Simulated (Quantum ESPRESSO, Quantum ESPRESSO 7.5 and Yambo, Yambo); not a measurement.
## AlP (F-43m): Bethe-Salpeter spectra with Yambo

Wanted: excitons and ε₂ of AlP (F-43m), with cost.

Method: PBE and many-body steps on it, plane waves, in Quantum ESPRESSO 7.5 and Yambo 5.3.0.

**1. Starting point**

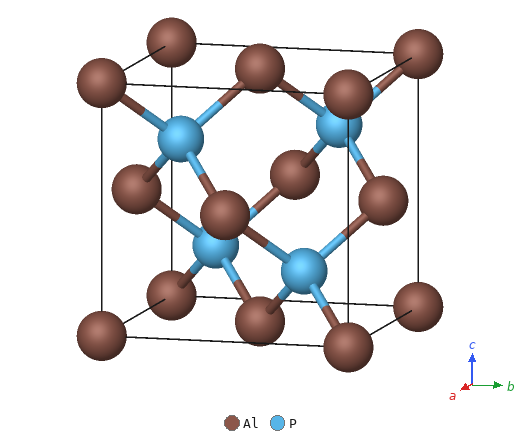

Start, viewed slightly off an axis; aluminium brown, phosphorus blue. This picture shows the conventional cell, with its axes. Bonds to atoms that aren't drawn are left out. Some periodic images of atoms are drawn too.

The cell and positions are those that the Materials Project relaxed with its own functionals (PBE, PBE+U or r2SCAN), kept fixed.

**2. Empty states on the mesh, 8×8×8 mesh, 174 bands**

This step: Quantum ESPRESSO 7.5; DFT, PBE, plane waves, norm-conserving pseudopotentials.

The sums over transitions need many empty states on a uniform mesh; this step solves for them.

Input file pw.in:

```
&control
  calculation = 'nscf'
  prefix = 'x'
  outdir = 'o'
  pseudo_dir = 'pseudo'
/
&system
  ibrav = 0
  nat = 2
  ntyp = 2
  ecutwfc = 36.0
  nbnd = 174
  force_symmorphic = .true.
/
&electrons
  conv_thr = 1e-9
  electron_maxstep = 80
  diago_full_acc = .true.
  diago_thr_init = 5e-6
/
ATOMIC_SPECIES
  Al 26.982 Al.upf
  P 30.974 P.upf
CELL_PARAMETERS angstrom
  -0.0000000000 2.7364837130 2.7364837130
  2.7364837130 -0.0000000000 2.7364837130
  2.7364837130 2.7364837130 -0.0000000000
ATOMIC_POSITIONS crystal
  Al 0.0000000000 0.0000000000 0.0000000000
  P 0.7500000000 0.7500000000 0.7500000000
K_POINTS automatic
  8 8 8 0 0 0
```

On the command line:

```console
> OMP_NUM_THREADS=1 mpirun -n 4 pw.x -nk 4 -in pw.in > pw.out
```

Log:

```text
Program PWSCF v.7.5 starts

     This program is part of the open-source Quantum ESPRESSO suite
     for quantum simulation of materials; please cite
         "P. Giannozzi et al., J. Phys.:Condens. Matter 21 395502 (2009);
         "P. Giannozzi et al., J. Phys.:Condens. Matter 29 465901 (2017);
         "P. Giannozzi et al., J. Chem. Phys. 152 154105 (2020);
     in publications or presentations arising from this work. More details at

     Atomic positions and unit cell read from directory:
     o/x.save/

     Message from routine setup:
[...]
80.9918  81.1842  81.1842  81.2364  83.0287  83.0287  84.0674  84.8649
     [... 10 further rows ...]
   137.5777 138.5307 138.8053 138.8053 141.6791 141.6791 141.7287 143.3707
   143.3707 143.7761 144.1439 144.9480 144.9480 146.0154

          k = 0.2652 0.2652-0.2652 (  1008 PWs)   bands (ev):

     [... further k-points ...]

     highest occupied, lowest unoccupied level (ev):     4.9687    6.5562

     XML data file, pseudopotentials, collected wavefunctions

=------------------------------------------------------------------------------=
   JOB DONE.
=------------------------------------------------------------------------------=
```

The job ended after 14 s (4 MPI ranks of Intel Xeon Platinum 8559C (Emerald Rapids), shared host; peak memory 0.28 GiB).

This step gave:

```
gap                                                           : 1.588 eV
k of the valence top                                          : 0, 0, 0
k of the conduction bottom                                    : 0, -0.5, -0.5
least direct gap                                              : 3.223 eV
k points computed                                             : 29
lowest point of the top converged band, above the valence top : 136.7876 eV
```

On this mesh the gap is 1.588 eV.

The density comes from a self-consistent run that is not shown.

**3. Conversion and set-up**

This step: Yambo 5.3.0; conversion and set-up on PBE, plane waves, norm-conserving pseudopotentials.

The states are converted to the many-body program's format and the q mesh is built.

On the command line:

```console
> (cd o/x.save; p2y > p2y.log; mv SAVE ../..); yambo > setup.log
```

Log:

```text
 Yambo, version 5.3.0

 [02] CORE Variables Setup
 =========================

  [02.01] Unit cells
  ==================

  Cell kind             :  FCC
  Atoms in the cell     :  Al  P
  number of Al atoms    :  1
  number of P  atoms    :  1

  List of atomic masses
  Mass of Al    :  26.98200
  Mass of P     :  30.97400

  List of atomic coordinates    : [cc]
  Al1       :  0.000000  0.000000  0.000000  order 1
  P1       :  7.756807  7.756807  7.756807  order 2

  Alat factors          :  5.171205  5.171205  5.171205 [a.u.]
  Direct lattice volume :  276.5701 [a.u.]
[...]
Q [ 1]         [rlu]:  0.000000  0.000000  0.000000
 Q [ 2]         [rlu]: -0.90702E-17 -0.90702E-17  0.12500
 Q [ 3]         [rlu]: -0.18140E-16 -0.18140E-16  0.25000
[...]
Q [ 8]         [rlu]:  0.47031E-17  0.12500      0.37500
 Q [ 9]         [rlu]: -0.13333E-16  0.12500      0.50000
 Q [10]         [rlu]: -0.94062E-17  0.12500     -0.37500
     [... 17 further rows ...]
 Q [28]         [rlu]:  0.125000 -0.500000 -0.375000
 Q [29]         [rlu]:  0.250000 -0.500000 -0.250000

  [03.01] X indexes
  =================

   [03.01.01] Sigma indexes
   ========================

 [06] Game Over & Game summary
```

Hardware: 1 MPI rank.

**4. Screening and self-energy, 8×8×8 mesh, 174 bands, screening to 210.9 eV**

G0W0 replaces the xc potential by the self-energy, built once from these orbitals. Only a window of levels is corrected, while the sums run over the empty bands that the input names.

This step: G0W0 on PBE, plane waves, norm-conserving pseudopotentials.

Input file gw1.in:

```
HF_and_locXC
gw0
dyson
ppa
em1d
rim_cut
RandQpts= 1000000
RandGvec= 1 RL
EXXRLvcs= 36 Ry
VXCRLvcs= 144 Ry
Chimod= "HARTREE"
% BndsRnXp
 1 | 174 |
%
NGsBlkXp= 15.5 Ry
% LongDrXp
 1 | 1 | 1 |
%
% GbndRnge
 1 | 174 |
%
DysSolver= "n"
ExtendOut
PPAPntXp= 27.21138 eV
% QPkrange
 1 | 1 | 3 | 6 |
 21 | 21 | 3 | 6 |
%
```

On the command line:

```console
> OMP_NUM_THREADS=1 mpirun -n 4 yambo -F gw1.in -J gw1 -C gw1 > gw1.log
```

Log:

```text
 Yambo, version 5.3.0

 [02] CORE Variables Setup
 =========================

  [... cell, symmetries and grids as in the set-up ...]

  [02.05] Energies & Occupations
  ==============================

  [X] === General ===
  [X] Electronic Temperature                        :  0.000000  0.000000 [eV K]
  [X] Bosonic    Temperature                        :  0.000000  0.000000 [eV K]
  [X] Finite Temperature mode                       : no
  [X] El. density                                   :  0.19520E+24 [cm-3]
[...]
QP @ state[ 1 ] b range                          :   3   6
   QP @ state[ 2 ] K range                          :  21  21
   QP @ state[ 2 ] b range                          :   3   6
   GF energies kind                                 : Perdew, Burke & Ernzerhof(X)+Perdew, Burke & Ernzerhof(C)
   GF WF`s kind                                     : Perdew, Burke & Ernzerhof(X)+Perdew, Burke & Ernzerhof(C)
   Xs energies kind                                 : Perdew, Burke & Ernzerhof(X)+Perdew, Burke & Ernzerhof(C)
   Xs WF`s kind                                     : Perdew, Burke & Ernzerhof(X)+Perdew, Burke & Ernzerhof(C)

 [11] Game Over & Game summary
```

Hardware: 4 MPI ranks.

Numbers from this step:

| Quantity | Value |
| --- | --- |
| G0W0 gap on the points computed | 2.434 eV |
| starting gap on the mesh | 1.588 eV |
| k of the valence top | 0, 0, 0 |
| k of the conduction bottom | 0, -0.5, -0.5 |
| least direct G0W0 gap on the computed points | 4.143 eV |

The gap on the mesh goes from 1.59 eV to 2.43 eV, a correction of +0.85 eV.

The gap opens by 0.846 eV; the next steps shift the empty bands rigidly by 0.920 eV, the correction at the start's least direct gap.

**5. Excitons**

Light makes an electron and a hole together. The Bethe-Salpeter equation adds their screened attraction and their exchange, in a window of bands around the gap.

This step: Bethe-Salpeter equation on PBE with a scissors shift, plane waves, norm-conserving pseudopotentials.

Input file bse3.in:

```
optics
bss
bse
em1s
dipoles
rim_cut
RandQpts= 1000000
RandGvec= 1 RL
Chimod= "HARTREE"
BSKmod= "SEX"
BSEmod= "resonant"
BSSmod= "d"
BSENGexx= 30 Ry
BSENGBlk= 6 Ry
% BSEQptR
 1 | 1 |
%
% BSEBands
 2 | 8 |
%
% BEnRange
 0 | 9 | eV
%
% BDmRange
 0.1 | 0.1 | eV
%
BEnSteps= 181
% BLongDir
 1 | 0 | 0 |
%
% BndsRnXs
 1 | 83 |
%
NGsBlkXs= 6 Ry
% LongDrXs
 1 | 1 | 1 |
%
% KfnQP_E
 0.92 | 1.0 | 1.0 |
%
WRbsWF
```

On the command line:

```console
> OMP_NUM_THREADS=1 mpirun -n 4 yambo -F bse3.in -J bse3 -C bse3 > bse3.log
```

Log:

```text
 Yambo, version 5.3.0

 [02] CORE Variables Setup
 =========================

  [... cell, symmetries and grids as in the set-up ...]

  [02.05] Energies & Occupations
  ==============================

  [X] === General ===
  [X] Electronic Temperature                        :  0.000000  0.000000 [eV K]
  [X] Bosonic    Temperature                        :  0.000000  0.000000 [eV K]
  [X] Finite Temperature mode                       : no
  [X] El. density                                   :  0.19520E+24 [cm-3]
  [X] Fermi Level                                   :  4.968675 [eV]

  [X] === Gaps and Widths ===
  [X] Conduction Band Min                           :  1.587504 [eV]
  [X] Valence Band Max                              :  0.000000 [eV]
  [X] Filled Bands                                  :   4
  [X] Empty Bands                                   :    5  174
  [X] Direct Gap                                    :  3.223039 [eV]
  [X] Direct Gap localized at k                     :  1
  [X] Indirect Gap                                  :  1.587504 [eV]
  [X] Indirect Gap between kpts                     :   1  21
  [X] Last valence band width                       :  2.793078 [eV]
  [X] 1st conduction band width                     :  2.732310 [eV]

 [03] Transferred momenta grid and indexing
 ==========================================

 [BZ sampling] Q-grid is User defined and/or read from the database

 IBZ Q-points                                      :  29
 BZ  Q-points                                      :   512

 K/Q-points units:
 rlu = crystal or reduced units; cc = cartesian coordinates; iku = interal k-units

 Q [ 1]         [rlu]:  0.000000  0.000000  0.000000
 Q [ 2]         [rlu]: -0.90702E-17 -0.90702E-17  0.12500
 Q [ 3]         [rlu]: -0.18140E-16 -0.18140E-16  0.25000
 Q [ 4]         [rlu]: -0.84206E-17 -0.84206E-17  0.37500
 Q [ 5]         [rlu]:  0.36281E-16  0.36281E-16 -0.50000
 Q [ 6]         [rlu]:  0.10371E-16  0.12500      0.12500
 Q [ 7]         [rlu]:  0.11317E-16  0.12500      0.25000
 Q [ 8]         [rlu]:  0.47031E-17  0.12500      0.37500
 Q [ 9]         [rlu]: -0.13333E-16  0.12500      0.50000
 Q [10]         [rlu]: -0.94062E-17  0.12500     -0.37500
     [... 17 further rows ...]
 Q [28]         [rlu]:  0.125000 -0.500000 -0.375000
 Q [29]         [rlu]:  0.250000 -0.500000 -0.250000

  [03.01] X + BSE indexes
  =======================

   [03.01.01] Sigma indexes
   ========================

 [04] Coloumb potential Random Integration (RIM)
 ===============================================

  [04.01] RIM initialization
  ==========================

  * Diagonal components only detected *

  8 x (sBL volume)        :  0.014014 [a.u.]
  sBZ random points       :  1000000
  Points outside the sBZ  :   7996195
  RL volume               :  0.896880 [a.u.]
  Integrated volume       :  0.897307 [a.u.]

  [04.02] RIM integrals
  =====================

  Gamma point sphere radius             :  0.043732 [a.u.]
  Points outside the sphere             :   799659
  [Int_sBZ(q=0) 1/q^2]*(Vol_sBZ)^(-1/3) =:  7.764404
                                 should be <:  7.795600

  Summary of Coulomb integrals for non-metallic bands |Q|[au] RIM/Bare

  Q [1] 0.100000E-4 0.995998 * Q [2] 0.131531 1.065683
  Q [6] 0.151879 1.065194 * Q [12] 0.214790 1.026119
  Q [7] 0.251863 1.019967 * Q [3] 0.263062 1.017314
  Q [13] 0.303758 1.014132 * Q [11] 0.331013 1.010838
  Q [22] 0.339612 1.011005 * Q [8] 0.372026 1.009135
  Q [14] 0.394594 1.008371 * Q [4] 0.394594 1.008039
[...]
Q [27] 0.547608 1.004266 * Q [24] 0.568280 1.003931
  Q [26] 0.583303 1.004074 * Q [21] 0.607517 1.003436
  Q [28] 0.626214 1.003270 * Q [20] 0.644369 1.003190
  Q [29] 0.679224 1.002849

 [WARNING] [Xs] User bands 1-83 break level degeneracy

 [05] External/Internal QP corrections
 =====================================

 [QP_apply] Action to be applied: USER defined scissor

  [05.01]  QP corrections report
  ==============================

  [K+QP] === General ===
[...]
[K+QP] Fermi Level                                :  0.000000 [eV]

  [K+QP] === Gaps and Widths ===
  [K+QP] Conduction Band Min                        :  2.507504 [eV]
  [K+QP] Valence Band Max                           :  0.000000 [eV]
  [K+QP] Filled Bands                               :   4
  [K+QP] Empty Bands                                :    5  174
  [K+QP] Direct Gap                                 :  4.143039 [eV]
  [K+QP] Direct Gap localized at k                  :  1
  [K+QP] Indirect Gap                               :  2.507504 [eV]
  [K+QP] Indirect Gap between kpts                  :   1  21
  [K+QP] Last valence band width                    :  2.793078 [eV]
  [K+QP] 1st conduction band width                  :  2.732310 [eV]

  [coarse-grid] Minimum Bare Gap        [ev]:  1.587504
  [coarse-grid] Minimum Gap Correction  [ev]:  0.920000

  Eqp @ K [ 1]
   -11.469     -0.79734E-11 -0.43186E-11   0.0000       4.1430       5.4680       5.4680       5.4680
  Eqp @ K [ 2]
  -11.29786  -1.22288  -0.14739  -0.14739   4.57738   5.74883   5.74883   5.97533
  Eqp @ K [ 3]
  -10.81724  -3.16364  -0.44034  -0.44034   4.21066   6.05462   6.05462   7.79767
  Eqp @ K [ 4]
  -10.17248  -4.79408  -0.67497  -0.67497   3.83659   5.87216   5.87216   9.05267
  Eqp @ K [ 5]
  -9.808148 -5.499206 -0.760150 -0.760150  3.701610  5.732178  5.732178  9.170214
  Eqp @ K [ 6]
  -11.24054  -1.11582  -0.46861  -0.46861   4.85780   5.24614   6.24824   6.24824
  Eqp @ K [ 7]
  -10.86075  -2.61143  -0.83461  -0.76743   4.63402   5.65699   6.68963   6.83608
  Eqp @ K [ 8]
  -10.25464  -4.26031  -1.20835  -1.04285   4.40722   5.79312   6.74148   7.34586
  Eqp @ K [ 9]
  -9.741133 -5.290801 -1.576387 -1.026223  4.309052  5.604120  6.379320  8.979783

 [06] Dipoles
 ============

  [06.01] Setup: observables and procedures
  =========================================

  [WARNING] [r,Vnl^pseudo] included in position and velocity dipoles.

  [WARNING] In case H contains other non local terms, these are neglected

 [07] Static Dielectric Matrix
 =============================

 [WR./bse3//ndb.em1s]------------------------------------------------------------
  Brillouin Zone Q/K grids (IBZ/BZ)                :    29   512    29   512
  RL vectors                                       :  1411 [WF]
  Coulomb cutoff potential                         : none
  Electronic Temperature                           :  0.000000 [K]
  Bosonic    Temperature                           :  0.000000 [K]
  Static diel. fun.  energies                      : Perdew, Burke & Ernzerhof(X)+Perdew, Burke & Ernzerhof(C)
  wavefunctions                                    : Perdew, Burke & Ernzerhof(X)+Perdew, Burke & Ernzerhof(C)
  Global Gauge                                     : length
  X matrix size                                    :   89
  X band range                                     :    1   83
  X e/h energy range                               : -1.000000 -1.000000 [eV]
  X Time ordering                                  : T
  X Hxc Kernel                                     : HARTREE
  X Drude frequency                                :  0.000000  0.000000
  X poles                                          :  100.0000 [o/o]
  RL vectors in the sum                            :  1411
  [r,Vnl] included                                 : yes
  Field direction                                  :  0.577350E-5  0.577350E-5  0.577350E-5
  BZ energy Double Grid                            : no
  BZ energy DbGd points                            : 0
  BZ Q point size factor                           : -1.000000
  X Optical Averaged directions                    : none

 [08] Bethe Salpeter Equation driver
 ===================================

  [08.01] Bethe Salpeter Equation @q1
  ===================================

   [08.01.01] Transition pre-analysis @q1
   ======================================

   [08.01.02] Transition Groups build-up @q1
   =========================================

   [BSK] Transition groups (total):   58
   [BSK] Size (resonant):   6144
   [BSK]         (total):   6144
   [BSK] N. of matrices :  1

   [08.01.03] Loading Dipoles @q1
   ==============================

   [08.01.04] Independent Particles properties @q1
   ===============================================

   ==========================================================

   [BSE] Exchange components :   821
   [BSE] Correlation components :    89   459

    [08.01.05.01] Screened interaction header I/O
    =============================================

    [08.01.05.02] Main kernel loop
    ==============================

    [08.01.05.03] Wave-Function Phases
    ==================================

    [BSE] WF phases found       :  74.97947 [o/o]

   [08.01.06] BSE solver(s) @q1
   ============================

   [08.01.07] Diago Solver @q1
   ===========================

 [11] Game Over & Game summary
```

Numbers from this step:

```yaml
transitions_in_the_window: 6144
direct_gap_of_the_transition_levels: 4.143 eV
lowest_state: 3.970 eV
first_strong_exciton_over_a_fiftieth_of_the_strongest_listed: 3.970 eV
binding_of_the_lowest_state_below_the_direct_gap: 0.1726 eV
coulomb_term_of_one_mesh_cell: 0.1909 eV
```

The binding is 0.90 times the screened Coulomb term of one mesh cell (0.19 eV), so it is not shown settled.

The lowest state lies at 3.970 eV, 0.173 eV under the direct gap.

Lines within 3 meV are set at the lowest of them, and the highest group, which the list may cut short, is left out; lines within 3 meV are set at the lowest of them, and the highest group, which the list may cut short, is left out. Exciton lines, with heights relative to the strongest:

| position (eV) | lines merged | strength, relative |
| --- | --- | --- |
| 3.970 | 3 | 15 |
| 4.251 | 3 | 100 |
| 4.266 | 3 | 0.0 |

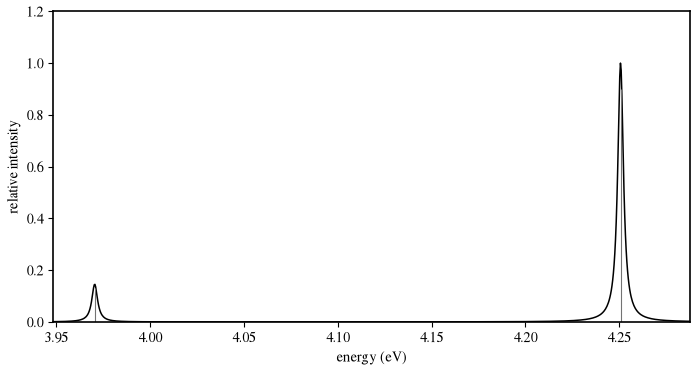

The exciton spectrum, broadened with Lorentzians of width 0.0037 eV; bars mark the lines.

The ε₂ has structure finer than the step of the table below, so its rows give means over 0.5 eV, whole bins alone (the curve runs from 0 to 9 eV). Peaks (eV: height): BSE 4.25: 35.3, 4.90: 39.0, 6.30: 13.0; no electron-hole interaction 5.30: 43.7, 6.45: 20.5.

Field along x; broadening 0.1 eV; transition window only. Limits: finite bands, cutoff and mesh; exciton not shown settled in the k mesh. The ε₂ by photon energy; means over each step:

| photon energy (eV) | BSE | no electron-hole interaction |
| --- | --- | --- |
| 0.5 | 0.0897 | 0.0680 |
| 1.0 | 0.115 | 0.0840 |
| 1.5 | 0.153 | 0.107 |
| 2.0 | 0.215 | 0.140 |
| 2.5 | 0.329 | 0.195 |
| 3.0 | 0.582 | 0.294 |
| 3.5 | 1.47 | 0.522 |
| 4.0 | 12.0 | 1.67 |
| 4.5 | 28.4 | 9.56 |
| 5.0 | 26.4 | 19.5 |
| 5.5 | 7.42 | 25.7 |
| 6.0 | 8.93 | 10.1 |
| 6.5 | 9.31 | 16.6 |
| 7.0 | 5.77 | 11.6 |
| 7.5 | 4.06 | 7.65 |
| 8.0 | 2.97 | 4.49 |
| 8.5 | 2.05 | 2.53 |

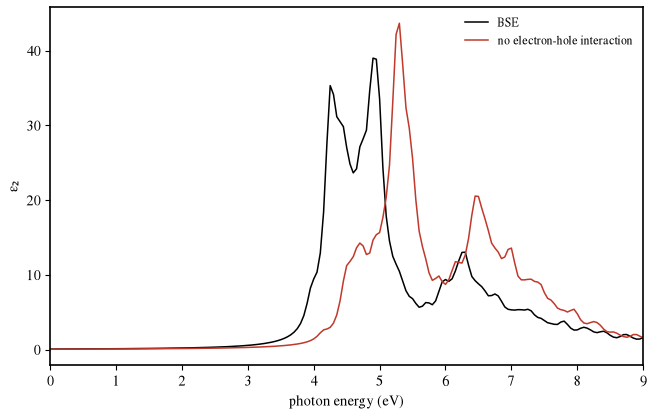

ε₂, plotted against photon energy.

(Part 1 of 4 ends here.)

[Paths, hosts, dates, memory and timing lines, banners, echoed tables and standing remarks are left out of the program output.]

[Logs are printed without paths, hosts, clocks, repeated set-up lines and the standing remarks that a program may print on its own settings, such as how far it seeks lower states.]

[Runs of the session that timed out or met a known fault of the program may be left out.]

[Hosts, paths, dates, database ids (printed as entryN), source tags and the programs' standing remarks are cut or masked in the printed files.]
